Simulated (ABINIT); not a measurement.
## Optical response of Ba2HN

Aim: the dielectric function of Ba2HN, and the optical constants that follow from it.

Calculated with ABINIT 10.8.3; DFT, PBE, plane waves with norm-conserving potentials (PseudoDojo), scalar-relativistic, independent-particle linear optical response without local fields.

## 1. Starting point

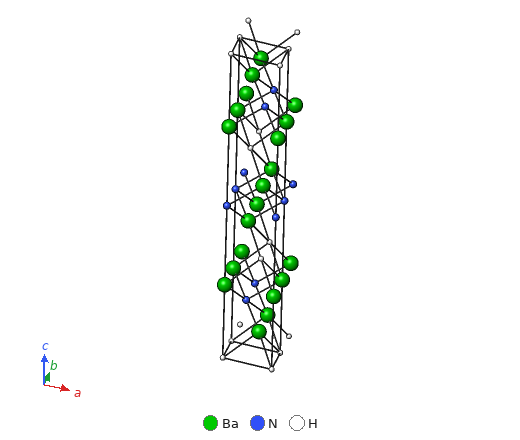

The starting structure, seen slightly off an axis (barium green, nitrogen blue, hydrogen white). 1×2×1 cells are drawn. This picture shows the conventional cell, with its axes. Bonds to atoms that aren't drawn are left out. Some periodic images of atoms are drawn too.

## 2. Ground state, bands and velocity matrix elements

The self-consistent density comes first; it also tells whether there is a gap, which decides the occupations and the need for a Drude term.

This step: DFT, PBE, plane waves with norm-conserving potentials (PseudoDojo), scalar-relativistic, ground state, bands at fixed density and velocity matrix elements (ABINIT 10.8.3).

File run.abi:

```
# ground state, bands on a dense mesh, and the derivatives d/dk of the wave functions
ndtset 3

ngkpt1 7 7 7
shiftk1 0.0 0.0 0.0
tolvrs1 1.0d-12
nband1 17
prtden1 1

iscf2 -2
getden2 1
ngkpt2 9 9 9
shiftk2 0.0 0.0 0.0
kptopt2 1
nband2 53
nbdbuf2 4
tolwfr2 1.0d-14

optdriver3 8
wfk_task3 "wfk_ddk"
prtevk3 1
getwfk3 2
getden3 1
iscf3 -2
ngkpt3 9 9 9
shiftk3 0.0 0.0 0.0
kptopt3 1
nband3 53

nshiftk 1
occopt 3
tsmear 0.001837
ecut 45.0
nstep 80
iomode 3
chksymbreak 0
chkprim 0
chksymtnons 0
acell 3*1.0 Angstrom
rprim
  2.013000000018 1.162206091889 6.831000000000
  -2.013000000018 1.162206091889 6.831000000000
  0.000000000000 -2.324412183779 6.831000000000
natom 4
ntypat 3
znucl 56 7 1
typat 1 1 2 3
xred
  0.759960000000 0.759960000000 0.759960000000
  0.240040000000 0.240040000000 0.240040000000
  0.500000000000 0.500000000000 0.500000000000
  0.000000000000 0.000000000000 0.000000000000
pseudos "Ba.upf, N.upf, H.upf"
```

Launch:

```bash
$ mpirun -n 4 abinit run.abi
```

Numbers of over 12 decimals in the logs are rounded to 6 here.

Log:

```text
DATASET    1 : space group R-3 m (#166); Bravais hR (rhombohedral)
 DATASET    2 : space group R-3 m (#166); Bravais hR (rhombohedral)
 DATASET    3 : space group R-3 m (#166); Bravais hR (rhombohedral)
            ngfft          90      90      90
                         0.03499    0.03499    0.03499    0.01749    0.01749    0.03499
                         0.03499    0.01749    0.01749    0.01749    0.00583    0.01749
                         0.01749    0.01749    0.01749    0.01749    0.01749    0.03499
                         0.03499    0.03499    0.03499    0.01749    0.03499    0.03499
                         0.03499    0.01749    0.03499    0.01749    0.00583    0.01749
                         0.01749    0.01749    0.01749    0.03499    0.03499    0.01749
                         0.01646    0.01646    0.01646    0.01646    0.01646    0.01646
                         0.00823    0.00823    0.01646    0.01646    0.01646    0.01646
                         0.00823    0.00823    0.01646    0.01646    0.00823    0.00823
                         0.00823    0.00274    0.00823    0.00823    0.00823    0.00823
                         0.00823    0.00823    0.00823    0.00823    0.01646    0.01646
                         0.01646    0.01646    0.01646    0.01646    0.00823    0.01646
                         0.01646    0.01646    0.01646    0.01646    0.00823    0.01646
                         0.01646    0.01646    0.01646    0.01646    0.01646    0.01646
                         0.00823    0.00823    0.01646    0.01646    0.01646    0.01646
                         0.00823    0.00823    0.01646    0.01646    0.00823    0.00823
[...]
== DATASET  1 ==================================================================
 Real(R)+Recip(G) space primitive vectors, cartesian coordinates (Bohr,Bohr^-1):
 R(1)=  3.8040187  2.1962512 12.9087192  G(1)=  0.1314399  0.0758869  0.0258223
 R(2)= -3.8040187  2.1962512 12.9087192  G(2)= -0.1314399  0.0758869  0.0258223
 R(3)=  0.0000000 -4.3925024 12.9087192  G(3)=  0.0000000 -0.1517738  0.0258223
 Unit cell volume ucvol=  6.4708161E+02 bohr^3
 Angles (23,13,12)=  3.23983589E+01  3.23983589E+01  3.23983589E+01 degrees
 getcut: wavevector=  0.0000  0.0000  0.0000  ngfft=  90  90  90
     iter   Etot(hartree)      deltaE(h)  residm     vres2
 ETOT  1  -66.646248895996    -6.665E+01 4.898E-02 3.015E+04
 ETOT  2  -65.585226120623     1.061E+00 3.191E-02 6.218E+04
 ETOT  3  -67.100239344192    -1.515E+00 1.160E-02 6.858E+03
 ETOT  4  -67.198514364034    -9.828E-02 8.643E-03 1.269E+03
 ETOT  5  -67.196020865851     2.493E-03 2.745E-03 7.473E+02
 ETOT  6  -67.207869531776    -1.185E-02 1.274E-03 6.179E+01
 ETOT  7  -67.208711363382    -8.418E-04 1.290E-03 8.095E-01
 ETOT  8  -67.208742316647    -3.095E-05 4.329E-04 1.537E-01
 ETOT  9  -67.208744099780    -1.783E-06 3.449E-04 8.971E-02
 ETOT 10  -67.208745205299    -1.106E-06 1.190E-04 1.533E-04
 ETOT 11  -67.208745206674    -1.375E-09 7.439E-05 4.485E-05
 ETOT 12  -67.208745207664    -9.893E-10 2.805E-05 1.293E-06
 ETOT 13  -67.208745207687    -2.309E-11 5.598E-05 2.081E-08
 ETOT 14  -67.208745207690    -3.027E-12 8.112E-06 6.946E-11
 ETOT 15  -67.208745207690    -5.542E-13 4.050E-05 6.531E-12
 ETOT 16  -67.208745207688     2.629E-12 5.780E-06 5.409E-13
 At SCF step   16       vres2   =  5.41E-13 < tolvrs=  1.00E-12 =>converged.
 Cartesian components of stress tensor (hartree/bohr^3)
  sigma(1 1)= -2.21251445E-05  sigma(3 2)=  0.00000000E+00
  sigma(2 2)= -2.21251445E-05  sigma(3 1)=  0.00000000E+00
  sigma(3 3)= -3.24718643E-05  sigma(2 1)=  0.00000000E+00
 Mean square residual over all n,k,spin=   22.344E-09; max=  57.796E-07
 Fermi (or HOMO) energy (hartree) =   0.21890   Average Vxc (hartree)=  -0.33103
 Eigenvalues (hartree) for nkpt=  44  k points:
 kpt#   1, nband= 17, wtk=  0.00292, kpt=  0.0000  0.0000  0.0000 (reduced coord)
  -0.79584   -0.78949   -0.29797   -0.23634   -0.23634   -0.23327   -0.23176   -0.23176
  -0.16978    0.08978    0.14240    0.17382    0.17382    0.31846    0.31875    0.32793
   2.00000    2.00000    2.00000    2.00000    2.00000    2.00000    2.00000    2.00000
   2.00000    2.00000    2.00000    2.00000    2.00000    0.00000    0.00000    0.00000
kinetic             :  2.04959272382776E+01
hartree             :  1.14522266658069E+01
xc                  : -1.67869164555029E+01
Ewald energy        : -5.03801996732508E+01
psp_core            :  2.37364328518896E+00
local_psp           : -4.03006599515837E+01
non_local_psp       :  5.93723373316299E+00
internal            : -6.72087451579010E+01
'-kT*entropy'       : -4.97866046937547E-08
total_energy        : -6.72087452076876E+01
total_energy_eV     : -1.82884312495411E+03
 Cartesian components of stress tensor (hartree/bohr^3)
  sigma(1 1)= -2.21251445E-05  sigma(3 2)=  0.00000000E+00
  sigma(2 2)= -2.21251445E-05  sigma(3 1)=  0.00000000E+00
  sigma(3 3)= -3.24718643E-05  sigma(2 1)=  0.00000000E+00
-Cartesian components of stress tensor (GPa)         [Pressure=  7.5241E-01 GPa]
== DATASET  2 ==================================================================
 Real(R)+Recip(G) space primitive vectors, cartesian coordinates (Bohr,Bohr^-1):
 R(1)=  3.8040187  2.1962512 12.9087192  G(1)=  0.1314399  0.0758869  0.0258223
 R(2)= -3.8040187  2.1962512 12.9087192  G(2)= -0.1314399  0.0758869  0.0258223
 R(3)=  0.0000000 -4.3925024 12.9087192  G(3)=  0.0000000 -0.1517738  0.0258223
 Unit cell volume ucvol=  6.4708161E+02 bohr^3
 Angles (23,13,12)=  3.23983589E+01  3.23983589E+01  3.23983589E+01 degrees
 getcut: wavevector=  0.0000  0.0000  0.0000  ngfft=  90  90  90
 Mean square residual over all n,k,spin=   45.793E-16; max=  99.874E-16
 Eigenvalues (hartree) for nkpt=  85  k points:
 kpt#   1, nband= 53, wtk=  0.00137, kpt=  0.0000  0.0000  0.0000 (reduced coord)
  -0.79584   -0.78949   -0.29797   -0.23634   -0.23634   -0.23327   -0.23176   -0.23176
  -0.16978    0.08978    0.14240    0.17382    0.17382    0.31846    0.31875    0.32793
   0.32793    0.36504    0.38997    0.38997    0.40134    0.40134    0.44288    0.46424
   0.47511    0.47511    0.53676    0.61047    0.61047    0.66968    0.66968    0.71967
   0.72846    0.84504    0.85169    0.85257    0.85257    0.94332    0.94332    0.96179
   0.96179    0.97108    0.97906    0.99915    0.99915    1.03305    1.05383    1.05383
   1.06130    1.07100    1.07100    1.09647    1.09647
== DATASET  3 ==================================================================
            ngfft          90      90      90
[...]
0.01646    0.01646    0.01646    0.01646    0.00823    0.01646
                         0.01646    0.01646    0.01646    0.01646    0.01646    0.01646
                         0.00823    0.00823    0.01646    0.01646    0.01646    0.01646
                         0.00823    0.00823    0.01646    0.01646    0.00823    0.00823
                         0.00823    0.00274    0.00823    0.00823    0.00823    0.00823
                         0.00823    0.00823    0.00823    0.00823    0.01646    0.01646
                         0.01646    0.01646    0.01646    0.01646    0.00823    0.01646
                         0.01646    0.01646    0.01646    0.01646    0.00823    0.01646
[shortened to cell, iterations, levels, energies and stress; the echo of variables, forces, comments, warnings and credits are left out]
```

Elapsed: 17 min, on 4 MPI ranks of Arm Neoverse V2, shared host; peak memory 0.38 GiB; 66 min of CPU time.

Read-outs, printed or worked out from the files:

```
total energy           : -67.21 Ha
gap on the k-mesh      : 1.137 eV
direct gap on the mesh : 1.348 eV
```

There is a gap, 1.14 eV on this mesh (points off the mesh can give less), so no carriers' term is needed.

## 3. Optical response

With the density converged, the vertical transitions are summed over the zone.

This step: DFT, PBE, plane waves with norm-conserving potentials (PseudoDojo), scalar-relativistic, independent-particle linear optical response without local fields (ABINIT 10.8.3).

File optic.abi:

```
&FILES
 ddkfile_1 = 'runo_DS3_1_EVK.nc',
 ddkfile_2 = 'runo_DS3_2_EVK.nc',
 ddkfile_3 = 'runo_DS3_3_EVK.nc',
 wfkfile = 'runo_DS2_WFK.nc'
/
&PARAMETERS
 broadening = 0.001837,
 domega = 0.0020212,
 maxomega = 0.80849,
 scissor = 0.0,
 tolerance = 0.002,
 nband_sum = 49
/
&COMPUTATIONS
 num_lin_comp = 2,
 lin_comp = 11, 33,
 num_nonlin_comp = 0,
 num_linel_comp = 0,
 num_nonlin2_comp = 0
/
```

Launch:

```bash
$ optic optic.abi
```

Log:

```text

 OPTIC has originally been developed by
 S. Sharma, J. K. Dewhurst and C. Ambrosch-Draxl, Phys. Rev. B 67, 165332 (2003), and
 S. Sharma and C. Ambrosch-Draxl, Physica Scripta T 109 (2004).

 rprimd(bohr)      =   3.80402   2.19625  12.90872
                      -3.80402   2.19625  12.90872
                       0.00000  -4.39250  12.90872
 natom             =       4
 nkpt,mband        =      85      53
 ecut              =  45.00000 Ha
 newocc: new Fermi energy is       0.219045 , with nelect=     26.000000, Number of bisection calls: 31
 Fermi level: 5.9605  (eV)

 fermie            =   0.21904 Ha   5.96051 eV
 Scissor shift     =   0.00000 Ha
 Tolerance on closeness to singularities     =   0.00200 Ha
 Smearing factor      =   0.00184 Ha
 Will use the antiresonant approximation (meaning that the antiresonant terms are neglected)
 Will not perform the bands decomposition
 linear coeffs to be calculated :
 11 33
 non-linear coeffs to be calculated :

 electronic part of electro-optic coeffs to be calculated :

 non-linear coeffs (V2) to be calculated :

 linear optic matrix elements will be printed :0
 optic : Call pmat2cart
 No scissor shift to be applied. Returning to main optic routine.
 optic : Call linopt
  linopt            1           1
 calculated the component:           1           1   of dielectric function
  with broadening:         (0.000000,1.83700000000000009E-003)
 and scissors shift:   0.000000
 energy window:   51.705536      eV   1.900143      Ha
  linopt            3           3
 calculated the component:           3           3   of dielectric function
  with broadening:         (0.000000,1.83700000000000009E-003)
 and scissors shift:   0.000000
 energy window:   51.705536      eV   1.900143      Ha
 optic : Call nlinopt
 optic : Call linelop
 optic : Call nonlinopt

================================================================================

 Calculation completed.
-
program: optic
version: 10.8.3
start_datetime:
end_datetime:
overall_cpu_time:           0.8
overall_wall_time:           0.8
mpi_procs: 1
omp_threads: 1
...
```

It took 1.3 s on 1 thread; peak memory 0.07 GiB.

Read-outs, printed or worked out from the files:

```
electronic dielectric constant ε∞, mean over x, y and z (by symmetry where fewer were run) : 7.302
```

The Im ε has structure finer than the step of the table below, so its rows give means over 1 eV, whole bins alone (the curve runs from 0.0550 to 21.9 eV). Peaks (eV: height): E ∥ x 2.3: 7.46, 2.5: 6.96, 3.1: 7.74, 3.9: 6.99, 4.9: 7.03, 5.8: 5.80, 13.8: 3.66; E ∥ z 2.3: 12.1, 3.2: 9.03, 6.4: 6.30, 6.9: 6.18, 14.2: 3.50, 16.2: 3.03.

Sum at mesh points, not converged in k; values under the direct gap are tails of Lorentzian lines. The Im ε by photon energy; means over each step:

| photon energy (eV) | E ∥ x | E ∥ z |
| --- | --- | --- |
| 1 | 0.221 | 0.231 |
| 2 | 4.14 | 5.15 |
| 3 | 6.41 | 6.87 |
| 4 | 5.22 | 3.22 |
| 5 | 5.68 | 3.42 |
| 6 | 4.27 | 5.26 |
| 7 | 3.11 | 5.18 |
| 8 | 2.77 | 2.97 |
| 9 | 1.59 | 0.886 |
| 10 | 1.03 | 0.897 |
| 11 | 0.792 | 0.485 |
| 12 | 0.963 | 0.909 |
| 13 | 1.18 | 1.25 |
| 14 | 2.82 | 2.75 |
| 15 | 2.12 | 2.15 |
| 16 | 2.23 | 2.15 |
| 17 | 1.94 | 2.18 |
| 18 | 1.99 | 2.20 |
| 19 | 2.13 | 2.38 |
| 20 | 1.66 | 1.76 |
| 21 | 0.927 | 0.610 |

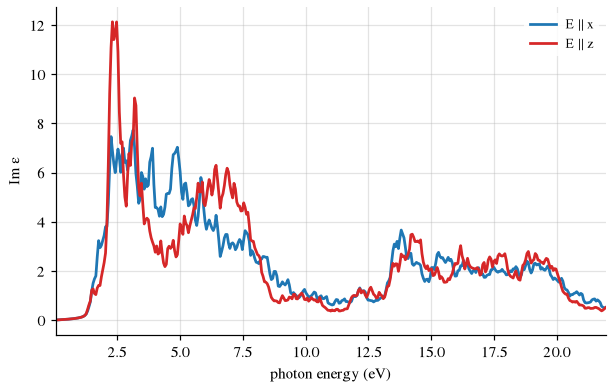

Im ε against photon energy.

The reflectivity at normal incidence has structure finer than the step of the table below, so its rows give means over 1 eV, whole bins alone (the curve runs from 0.0550 to 21.9 eV). Peaks (eV: height): E ∥ x 2.2: 32.9, 3.9: 31.1, 4.9: 31.8, 5.9: 31.9, 20.5: 39.7, 21.1: 45.0, 21.8: 48.1; E ∥ z 2.5: 40.0, 3.2: 37.3, 8.2: 46.7, 14.6: 22.0, 16.2: 18.7, 18.0: 26.0, 21.1: 53.6.

Sum at mesh points, not converged in k. The reflectivity at normal incidence by photon energy; means over each step:

| photon energy (eV) | E ∥ x (%) | E ∥ z (%) |
| --- | --- | --- |
| 1 | 23.5 | 23.3 |
| 2 | 29.2 | 32.8 |
| 3 | 28.4 | 30.4 |
| 4 | 24.6 | 17.4 |
| 5 | 27.8 | 18.3 |
| 6 | 25.8 | 25.1 |
| 7 | 21.0 | 30.5 |
| 8 | 23.1 | 40.6 |
| 9 | 18.9 | 23.2 |
| 10 | 7.50 | 6.62 |
| 11 | 3.44 | 2.06 |
| 12 | 4.34 | 4.81 |
| 13 | 7.40 | 7.19 |
| 14 | 16.4 | 14.9 |
| 15 | 12.5 | 14.8 |
| 16 | 15.4 | 12.7 |
| 17 | 14.6 | 14.6 |
| 18 | 16.0 | 19.3 |
| 19 | 20.1 | 21.2 |
| 20 | 31.8 | 40.8 |
| 21 | 35.7 | 49.3 |

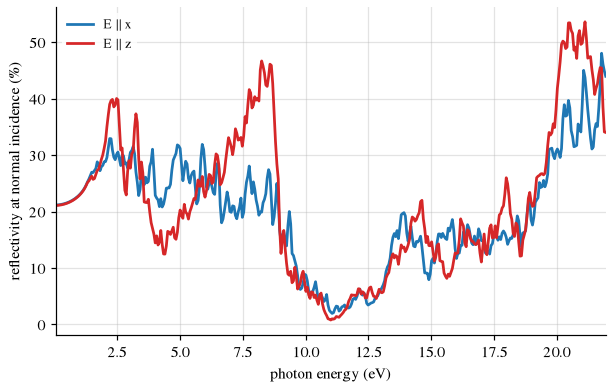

Reflectivity at normal incidence against photon energy.

The loss function −Im 1/ε at q → 0 has structure finer than the step of the table below, so its rows give means over 1 eV, whole bins alone (the curve runs from 0.0550 to 21.9 eV). Peaks (eV: height): E ∥ x 9.4: 0.902, 10.1: 0.754, 10.4: 0.725, 15.9: 0.515, 18.5: 0.563, 20.7: 0.734, 21.3: 1.03; E ∥ z 9.0: 1.42, 9.2: 1.22, 9.6: 0.954, 10.6: 0.849, 15.3: 0.505, 18.5: 0.586, 21.9: 1.71.

Sum at mesh points, not converged in k; values under the direct gap are tails of Lorentzian lines. The loss function −Im 1/ε at q → 0 by energy loss; means over each step:

| energy loss (eV) | E ∥ x | E ∥ z |
| --- | --- | --- |
| 1 | 0.00270 | 0.00292 |
| 2 | 0.0365 | 0.0271 |
| 3 | 0.0949 | 0.123 |
| 4 | 0.135 | 0.205 |
| 5 | 0.156 | 0.131 |
| 6 | 0.229 | 0.144 |
| 7 | 0.311 | 0.188 |
| 8 | 0.365 | 0.271 |
| 9 | 0.641 | 0.940 |
| 10 | 0.712 | 0.775 |
| 11 | 0.457 | 0.390 |
| 12 | 0.274 | 0.196 |
| 13 | 0.153 | 0.184 |
| 14 | 0.295 | 0.227 |
| 15 | 0.367 | 0.430 |
| 16 | 0.413 | 0.359 |
| 17 | 0.480 | 0.413 |
| 18 | 0.483 | 0.457 |
| 19 | 0.463 | 0.408 |
| 20 | 0.503 | 0.373 |
| 21 | 0.772 | 0.716 |

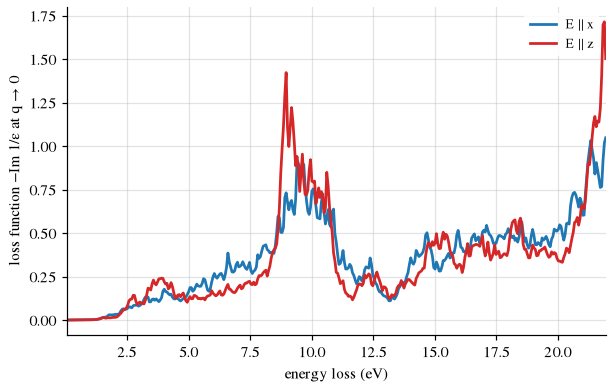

Loss function −Im 1/ε at q → 0, plotted against energy loss.

From ε follow the optical constants at some laser and lamp lines:

| wavelength (nm) | n x | k x | R (%) x | 1/α x | n z | k z | R (%) z | 1/α z |
| --- | --- | --- | --- | --- | --- | --- | --- | --- |
| 1550 | 2.79 | 0.012 | 22.2 | 11 µm | 2.78 | 0.012 | 22.2 | 11 µm |
| 800 | 3.14 | 0.243 | 27.0 | 261 nm | 3.04 | 0.203 | 25.7 | 314 nm |
| 532 | 3.01 | 1.112 | 30.4 | 38 nm | 3.46 | 1.714 | 39.4 | 25 nm |
| 405 | 2.70 | 1.377 | 30.7 | 23 nm | 2.57 | 1.344 | 29.4 | 24 nm |
| 365 | 2.36 | 1.032 | 23.6 | 28 nm | 1.83 | 1.402 | 26.7 | 21 nm |
| 308 | 1.93 | 1.189 | 22.8 | 21 nm | 1.71 | 0.821 | 14.7 | 30 nm |
| 193 | 1.53 | 1.362 | 25.9 | 11 nm | 2.03 | 1.546 | 29.9 | 9.9 nm |

Below the direct gap, k and the depth come from the tails of the Lorentzian lines, not from transitions.

Rows near the edge hang on the gap, which this functional as a rule makes too small, and phonon-assisted absorption is left out.

## 4. Results

```
electronic dielectric constant ε∞, mean over x, y and z (by symmetry where fewer were run) (independent particles) : 7.30
```

In words: At this level (PBE, independent particles) Ba2HN has a mean ε∞ = 7.30 and n = 2.79 at 1550 nm (E ∥ x). On the mesh the gap is 1.14 eV and the least direct gap 1.35 eV, so on this mesh the band edges lie at different points. The static values by axis are 7.31 (x), 7.28 (z). Excitons and phonon-assisted transitions are missing, and so are local fields; PBE gaps are as a rule too small, which pulls the onset down and ε∞ up. Spin-orbit coupling is left out although heavy atoms are present. The sum runs over mesh points 0.20 Å⁻¹ apart with no interpolation, so peaks are partly noise of the mesh and static values carry its error. Besides steps told in other documents, this task had 1 run with a known fault of program or setting; those not told in a step above aren't shown.

[Logs are printed without paths, hosts, clocks, repeated set-up lines and the standing remarks that a program may print on its own settings, such as how far it seeks lower states.]

[Hosts, paths, dates, database ids (printed as entryN), source tags and the programs' standing remarks are cut or masked in the printed files.]
